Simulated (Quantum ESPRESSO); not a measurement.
# Magnetic state of Cs2MnCl4 from several starts, part 2 of 3

Does Cs2MnCl4 prefer parallel or opposed moments, or none?

Quantum ESPRESSO 7.5; PBE with U = 4 eV on Mn d (ortho-atomic projectors); plane waves with GBRV 1.5 PBE potentials, no spin-orbit coupling.

So far, integrated |m| (μB): step 2 (run 1, typed as ferro +) 5.02.

### Step 3. Start 2: antiferro q=(0,0,1/2) +−

This order needs a doubled cell of 14 atoms. The wavevector q is in fractions of the reciprocal vectors of the crystal's primitive cell, as the cells of these inputs are built from it; moments change sign between cells as cos(2π q·R).

Input file pw.in:

```
&CONTROL
  calculation = 'scf'
  prefix = 'pwscf'
  outdir = './tmp'
  pseudo_dir = './pseudo'
  disk_io = 'nowf'
/
&SYSTEM
  ibrav = 0
  celldm(1) = 8
  nat = 14
  ntyp = 4
  ecutwfc = 40
  ecutrho = 280
  nbnd = 79
  occupations = 'smearing'
  smearing = 'fd'
  degauss = 0.00367493
  nspin = 2
  starting_magnetization(1) = 0
  starting_magnetization(2) = 0.3
  starting_magnetization(3) = -0.3
  starting_magnetization(4) = 0
/
&ELECTRONS
  conv_thr = 2.8d-08
  electron_maxstep = 150
  mixing_beta = 0.3
/
ATOMIC_SPECIES
Cs    132.9055 cs_pbe_v1.uspp.F.UPF
Mn1    54.9380 mn_pbe_v1.5.uspp.F.UPF
Mn2    54.9380 mn_pbe_v1.5.uspp.F.UPF
Cl     35.4500 cl_pbe_v1.4.uspp.F.UPF
CELL_PARAMETERS alat
  -0.6070962954485    0.6070962954485    2.0067152021493
   0.6070962954485   -0.6070962954485    2.0067152021493
   1.2141925908971    1.2141925908971   -4.0134304042985
ATOMIC_POSITIONS crystal
Cs      0.3568023700    0.3568023700    0.0000000000
Cs      0.3568023700    0.3568023700    0.5000000000
Cs      0.6431976300    0.6431976300    0.0000000000
Cs      0.6431976300    0.6431976300    0.5000000000
Mn1     0.0000000000    0.0000000000    0.0000000000
Mn2     0.0000000000    0.0000000000    0.5000000000
Cl      0.1485158100    0.1485158100    0.0000000000
Cl      0.1485158100    0.1485158100    0.5000000000
Cl      0.8514841900    0.8514841900    0.0000000000
Cl      0.8514841900    0.8514841900    0.5000000000
Cl      0.5000000000    0.0000000000    0.2500000000
Cl      0.5000000000    0.0000000000    0.7500000000
Cl      0.0000000000    0.5000000000    0.2500000000
Cl      0.0000000000    0.5000000000    0.7500000000
K_POINTS automatic
6 6 3 0 0 0
HUBBARD {ortho-atomic}
U Mn1-3d 4.0000
U Mn2-3d 4.0000
```

On the command line:

```bash
$ OMP_NUM_THREADS=1 mpirun -n 4 pw.x -nk 4 -in pw.in > pw.out
```

The program printed:

```text
[banner, memory and clock lines left out]
Program PWSCF v.7.5 starts

     Message from routine setup:
     using ibrav=0 with symmetry is DISCOURAGED, use correct ibrav instead

     bravais-lattice index     =            0
     lattice parameter (alat)  =       8.0000  a.u.
     unit-cell volume          =    3029.4295 (a.u.)^3
     number of atoms/cell      =           14
     number of atomic types    =            4
     number of electrons       =       122.00
     number of Kohn-Sham states=           79
     kinetic-energy cutoff     =      40.0000  Ry
     charge density cutoff     =     280.0000  Ry
     scf convergence threshold =      2.8E-08
     mixing beta               =       0.3000
     number of iterations used =            8  plain     mixing
     Exchange-correlation=  SLA  PW   PBX  PBC
                           (   1   4   3   4   0   0   0)
     Hubbard projectors: ortho-atomic
     Hubbard parameters of DFT+U (Dudarev formulation) in eV:
     U(Mn1-3d) =  4.0000
     U(Mn2-3d) =  4.0000

     Internal variables: lda_plus_u =T, lda_plus_u_kind = 0

     Internal variables: orbital_resolved =F, hub_pot_fix =F, apply_U = F

     celldm(1)=   8.000000  celldm(2)=   0.000000  celldm(3)=   0.000000
     celldm(4)=   0.000000  celldm(5)=   0.000000  celldm(6)=   0.000000

     crystal axes: (cart. coord. in units of alat)
               a(1) = (  -0.607096   0.607096   2.006715 )
               a(2) = (   0.607096  -0.607096   2.006715 )
               a(3) = (   1.214193   1.214193  -4.013430 )

     reciprocal axes: (cart. coord. in units 2 pi/alat)
               b(1) = ( -0.000000  0.823593  0.249163 )
               b(2) = (  0.823593 -0.000000  0.249163 )
               b(3) = (  0.411796  0.411796  0.000000 )

     PseudoPot. # 1 for Cs read from file:
     cs_pbe_v1.uspp.F.UPF
     Pseudo is Ultrasoft + core correction, Zval =  9.0

     PseudoPot. # 2 for Mn read from file:
     mn_pbe_v1.5.uspp.F.UPF
     Pseudo is Ultrasoft + core correction, Zval = 15.0

     PseudoPot. # 3 for Mn read from file:
     mn_pbe_v1.5.uspp.F.UPF
     Pseudo is Ultrasoft + core correction, Zval = 15.0

     PseudoPot. # 4 for Cl read from file:
     cl_pbe_v1.4.uspp.F.UPF
     Pseudo is Ultrasoft + core correction, Zval =  7.0

     atomic species   valence    mass     pseudopotential
     Cs                9.00   132.90550     Cs( 1.00)
     Mn1              15.00    54.93800     Mn( 1.00)
     Mn2              15.00    54.93800     Mn( 1.00)
     Cl                7.00    35.45000     Cl( 1.00)

     Starting magnetic structure
     atomic species   magnetization
     Cs              0.000
     Mn1             0.300
     Mn2            -0.300
     Cl              0.000

      8 Sym. Ops., with inversion, found

   Cartesian axes

     site n.     atom                  positions (alat units)
         1        Cs     tau(   1) = (   0.0000000   0.0000000   1.4320015  )
         2        Cs     tau(   2) = (   0.6070963   0.6070963  -0.5747137  )
         3        Cs     tau(   3) = (   0.0000000   0.0000000   2.5814289  )
         4        Cs     tau(   4) = (   0.6070963   0.6070963   0.5747137  )
         5        Mn1    tau(   5) = (   0.0000000   0.0000000   0.0000000  )
         6        Mn2    tau(   6) = (   0.6070963   0.6070963  -2.0067152  )
         7        Cl     tau(   7) = (   0.0000000   0.0000000   0.5960579  )
         8        Cl     tau(   8) = (   0.6070963   0.6070963  -1.4106573  )
         9        Cl     tau(   9) = (  -0.0000000  -0.0000000   3.4173725  )
        10        Cl     tau(  10) = (   0.6070963   0.6070963   1.4106573  )
        11        Cl     tau(  11) = (   0.0000000   0.6070963   0.0000000  )
        12        Cl     tau(  12) = (   0.6070963   1.2141926  -2.0067152  )
        13        Cl     tau(  13) = (   0.6070963   0.0000000   0.0000000  )
        14        Cl     tau(  14) = (   1.2141926   0.6070963  -2.0067152  )

     number of k points=    26  Fermi-Dirac smearing, width (Ry)=  0.0037
                       cart. coord. in units 2pi/alat
        k(    1) = (   0.0000000   0.0000000   0.0000000), wk =   0.0092593
        k(    2) = (   0.1372654   0.1372654   0.0000000), wk =   0.0185185
        k(    3) = (   0.1372654  -0.0000000   0.0415272), wk =   0.0740741
        k(    4) = (   0.2745309   0.1372654   0.0415272), wk =   0.0370370
        k(    5) = (   0.2745309  -0.0000000   0.0830545), wk =   0.0740741
        [... 21 further k-points ...]

     Dense  grid:   239729 G-vectors     FFT dimensions: (  96,  96, 192)

     Smooth grid:   103681 G-vectors     FFT dimensions: (  72,  72, 144)

     Check: negative core charge=   -0.000010
     Generating pointlists ...
     new r_m :   0.3448 (alat units)  2.7586 (a.u.) for type    1
     new r_m :   0.2459 (alat units)  1.9670 (a.u.) for type    2
     new r_m :   0.2459 (alat units)  1.9670 (a.u.) for type    3
     new r_m :   0.2459 (alat units)  1.9670 (a.u.) for type    4

     Initial potential from superposition of free atoms

     starting charge     120.8422, renormalised to     122.0000

     negative rho (up, down):  6.073E-02 6.073E-02

     STARTING HUBBARD OCCUPATIONS:

     =================== HUBBARD OCCUPATIONS ===================
     ------------------------ ATOM    5 ------------------------
     Tr[ns(  5)] (up, down, total) =   5.00000  0.00000  5.00000
     Atomic magnetic moment for atom   5 =   5.00000
     [... lines left out ...]
     ------------------------ ATOM    6 ------------------------
     Tr[ns(  6)] (up, down, total) =   0.00000  5.00000  5.00000
     Atomic magnetic moment for atom   6 =  -5.00000
     [... lines left out ...]
     Number of occupied Hubbard levels =   10.0000

     Atomic wfc used for Hubbard projectors are orthogonalized

     Starting wfcs are  110 randomized atomic wfcs

     Self-consistent Calculation

     iteration #  1     ecut=    40.00 Ry     beta= 0.30
     Davidson diagonalization with overlap
     ethr =  1.00E-02,  avg # of iterations =  4.0

     =================== HUBBARD OCCUPATIONS ===================
     ------------------------ ATOM    5 ------------------------
     Tr[ns(  5)] (up, down, total) =   4.97553  0.17664  5.15217
     Atomic magnetic moment for atom   5 =   4.79889
     [... lines left out ...]
     ------------------------ ATOM    6 ------------------------
     Tr[ns(  6)] (up, down, total) =   0.17664  4.97554  5.15218
     Atomic magnetic moment for atom   6 =  -4.79890
     [... lines left out ...]
     Number of occupied Hubbard levels =   10.3044

     Threshold (ethr) on eigenvalues was too large:
     Diagonalizing with lowered threshold

     Davidson diagonalization with overlap
     ethr =  4.33E-04,  avg # of iterations =  4.8

     negative rho (up, down):  6.102E-02 6.102E-02

     total energy              =    -942.55606737 Ry
     estimated scf accuracy    <       0.52279144 Ry

     total magnetization       =    -0.00 Bohr mag/cell
     absolute magnetization    =     9.76 Bohr mag/cell

     iteration #  2     ecut=    40.00 Ry     beta= 0.30
     Davidson diagonalization with overlap
     ethr =  4.29E-04,  avg # of iterations =  4.2

     negative rho (up, down):  6.031E-02 6.031E-02

     total energy              =    -942.60060755 Ry
     estimated scf accuracy    <       0.09363549 Ry

     total magnetization       =     0.00 Bohr mag/cell
     absolute magnetization    =     9.74 Bohr mag/cell

     [... further iterations left out ...]

     iteration #  9     ecut=    40.00 Ry     beta= 0.30
     Davidson diagonalization with overlap
     ethr =  5.57E-10,  avg # of iterations =  3.5

     negative rho (up, down):  5.867E-02 5.867E-02

     total energy              =    -942.62592179 Ry
     estimated scf accuracy    <       0.00000010 Ry

     total magnetization       =    -0.00 Bohr mag/cell
     absolute magnetization    =     9.80 Bohr mag/cell

     iteration # 10     ecut=    40.00 Ry     beta= 0.30
     Davidson diagonalization with overlap
     ethr =  7.85E-11,  avg # of iterations =  3.1

     negative rho (up, down):  5.866E-02 5.866E-02

     Magnetic moment per site  (integrated on atomic sphere of radius R)
     atom   1 (R=0.345)  charge=  7.3774  magn=  0.0006
     atom   2 (R=0.345)  charge=  7.3774  magn= -0.0006
     atom   3 (R=0.345)  charge=  7.3774  magn=  0.0006
     atom   4 (R=0.345)  charge=  7.3774  magn= -0.0006
     atom   5 (R=0.246)  charge= 12.9802  magn=  4.4691
     atom   6 (R=0.246)  charge= 12.9802  magn= -4.4691
     atom   7 (R=0.246)  charge=  5.5634  magn=  0.0151
     atom   8 (R=0.246)  charge=  5.5634  magn= -0.0151
     atom   9 (R=0.246)  charge=  5.5634  magn=  0.0151
     atom  10 (R=0.246)  charge=  5.5634  magn= -0.0151
     atom  11 (R=0.246)  charge=  5.5876  magn= -0.0000
     atom  12 (R=0.246)  charge=  5.5876  magn= -0.0000
     atom  13 (R=0.246)  charge=  5.5876  magn= -0.0000
     atom  14 (R=0.246)  charge=  5.5876  magn= -0.0000

     End of self-consistent calculation

     =================== HUBBARD OCCUPATIONS ===================
     ------------------------ ATOM    5 ------------------------
     Tr[ns(  5)] (up, down, total) =   4.98045  0.24244  5.22289
     Atomic magnetic moment for atom   5 =   4.73801
     [... lines left out ...]
     ------------------------ ATOM    6 ------------------------
     Tr[ns(  6)] (up, down, total) =   0.24244  4.98045  5.22289
     Atomic magnetic moment for atom   6 =  -4.73800
     [... lines left out ...]
     Number of occupied Hubbard levels =   10.4458

     [... lines left out ...]
     the Fermi energy is     5.9058 ev

!    total energy              =    -942.62592202 Ry
     estimated scf accuracy    <       0.00000001 Ry
     smearing contrib. (-TS)   =      -0.00000000 Ry
     internal energy E=F+TS    =    -942.62592202 Ry

     The total energy is F=E-TS. E is the sum of the following terms:
     one-electron contribution =    -573.39259749 Ry
     hartree contribution      =     327.56608453 Ry
     xc contribution           =    -250.55733301 Ry
     ewald contribution        =    -446.31402922 Ry
     Hubbard energy            =       0.07195319 Ry

     total magnetization       =     0.00 Bohr mag/cell
     absolute magnetization    =     9.80 Bohr mag/cell

     convergence has been achieved in  10 iterations
```

Wall time 7.8 min (4 MPI ranks of Intel Xeon 6975P-C (Granite Rapids), shared host); peak memory 3.3 GiB; 31 min of CPU time.

Spin moment in the atom's sphere by atom:

| atom | spin moment in the atom's sphere (μB) |
| --- | --- |
| Cs1 | 0.00 |
| Cs2 | 0.00 |
| Cs3 | 0.00 |
| Cs4 | 0.00 |
| Mn5 | 4.47 |
| Mn6 | -4.47 |
| Cl7 | 0.02 |
| Cl8 | -0.02 |
| Cl9 | 0.02 |
| Cl10 | -0.02 |
| Cl11 | 0.00 |
| Cl12 | 0.00 |
| Cl13 | 0.00 |
| Cl14 | 0.00 |

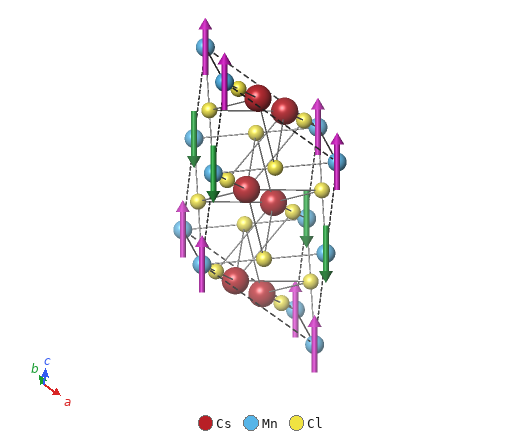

Spin moment in the atom's sphere as arrows, the longest 4.47 μB. Up and down stand for the sign. Arrows give size and sign along the axis of quantisation, drawn up and down the page. The two directions have two colours. Some periodic images of atoms are drawn too.

Read from the output:

* smearing term TS: 2.00e-13 eV
* net moment: 0 μB
* integrated |m|: 9.805 μB
* final state: antiferromagnetic

### Step 4. Start 3: antiferro q=(0,1/2,0) +−

The cell is doubled to 14 atoms to hold this order.

Input file pw.in:

```
&CONTROL
  calculation = 'scf'
  prefix = 'pwscf'
  outdir = './tmp'
  pseudo_dir = './pseudo'
  disk_io = 'nowf'
/
&SYSTEM
  ibrav = 0
  celldm(1) = 8
  nat = 14
  ntyp = 4
  ecutwfc = 40
  ecutrho = 280
  nbnd = 79
  occupations = 'smearing'
  smearing = 'fd'
  degauss = 0.00367493
  nspin = 2
  starting_magnetization(1) = 0
  starting_magnetization(2) = 0.3
  starting_magnetization(3) = -0.3
  starting_magnetization(4) = 0
/
&ELECTRONS
  conv_thr = 2.8d-08
  electron_maxstep = 150
  mixing_beta = 0.3
/
ATOMIC_SPECIES
Cs    132.9055 cs_pbe_v1.uspp.F.UPF
Mn1    54.9380 mn_pbe_v1.5.uspp.F.UPF
Mn2    54.9380 mn_pbe_v1.5.uspp.F.UPF
Cl     35.4500 cl_pbe_v1.4.uspp.F.UPF
CELL_PARAMETERS alat
  -0.6070962954485    0.6070962954485    2.0067152021493
   1.2141925908971   -1.2141925908971    4.0134304042985
   0.6070962954485    0.6070962954485   -2.0067152021493
ATOMIC_POSITIONS crystal
Cs      0.3568023700    0.1784011850    0.0000000000
Cs      0.3568023700    0.6784011850    0.0000000000
Cs      0.6431976300    0.3215988150    0.0000000000
Cs      0.6431976300    0.8215988150    0.0000000000
Mn1     0.0000000000    0.0000000000    0.0000000000
Mn2     0.0000000000    0.5000000000    0.0000000000
Cl      0.1485158100    0.0742579050    0.0000000000
Cl      0.1485158100    0.5742579050    0.0000000000
Cl      0.8514841900    0.4257420950    0.0000000000
Cl      0.8514841900    0.9257420950    0.0000000000
Cl      0.5000000000    0.0000000000    0.5000000000
Cl      0.5000000000    0.5000000000    0.5000000000
Cl      0.0000000000    0.2500000000    0.5000000000
Cl      0.0000000000    0.7500000000    0.5000000000
K_POINTS automatic
6 3 6 0 0 0
HUBBARD {ortho-atomic}
U Mn1-3d 4.0000
U Mn2-3d 4.0000
```

The program printed:

```text
     [... lines left out ...]
Program PWSCF v.7.5 starts
     [... lines left out ...]
     number of atoms/cell      =           14
     [... lines left out ...]
     number of electrons       =       122.00
     number of Kohn-Sham states=           79
     kinetic-energy cutoff     =      40.0000  Ry
     charge density cutoff     =     280.0000  Ry
     scf convergence threshold =      2.8E-08
     [... lines left out ...]
      4 Sym. Ops., with inversion, found
     [... lines left out ...]
     number of k points=    34  Fermi-Dirac smearing, width (Ry)=  0.0037
     [... lines left out ...]
     iteration # 10     ecut=    40.00 Ry     beta= 0.30
     [... lines left out ...]
     Magnetic moment per site  (integrated on atomic sphere of radius R)
     atom   1 (R=0.345)  charge=  7.3774  magn=  0.0007
     atom   2 (R=0.345)  charge=  7.3774  magn= -0.0007
     atom   3 (R=0.345)  charge=  7.3774  magn= -0.0007
     atom   4 (R=0.345)  charge=  7.3774  magn=  0.0007
     atom   5 (R=0.246)  charge= 12.9784  magn=  4.4815
     atom   6 (R=0.246)  charge= 12.9784  magn= -4.4815
     atom   7 (R=0.246)  charge=  5.5637  magn=  0.0172
     atom   8 (R=0.246)  charge=  5.5637  magn= -0.0172
     atom   9 (R=0.246)  charge=  5.5637  magn= -0.0172
     atom  10 (R=0.246)  charge=  5.5637  magn=  0.0172
     atom  11 (R=0.246)  charge=  5.5881  magn=  0.0338
     atom  12 (R=0.246)  charge=  5.5881  magn= -0.0338
     atom  13 (R=0.246)  charge=  5.5878  magn=  0.0000
     atom  14 (R=0.246)  charge=  5.5878  magn=  0.0000
     [... lines left out ...]
     Tr[ns(  5)] (up, down, total) =   4.98104  0.23587  5.21691
     [... lines left out ...]
     Tr[ns(  6)] (up, down, total) =   0.23587  4.98104  5.21691
     [... lines left out ...]
     the Fermi energy is     5.9226 ev
!    total energy              =    -942.62462022 Ry
     estimated scf accuracy    <       0.00000002 Ry
     smearing contrib. (-TS)   =      -0.00000000 Ry
     [... lines left out ...]
     total magnetization       =     0.00 Bohr mag/cell
     absolute magnetization    =     9.91 Bohr mag/cell
     convergence has been achieved in  10 iterations
```

Elapsed: 10 min, on 4 MPI ranks; peak memory 4.1 GiB.

[end of part 2 of 3]

[Logs and program files are shortened in this print: banners, set-up blocks, solver, clock and traceback lines can be left out without a mark of their own.]

[Logs are printed without paths, hosts, clocks, repeated set-up lines and the standing remarks that a program may print on its own settings, such as how far it seeks lower states.]

[Hosts, paths, dates, database ids (printed as entryN), source tags and the programs' standing remarks are cut or masked in the printed files.]

[Where a cell is said to come from a database of computed structures, the database is the Materials Project.]
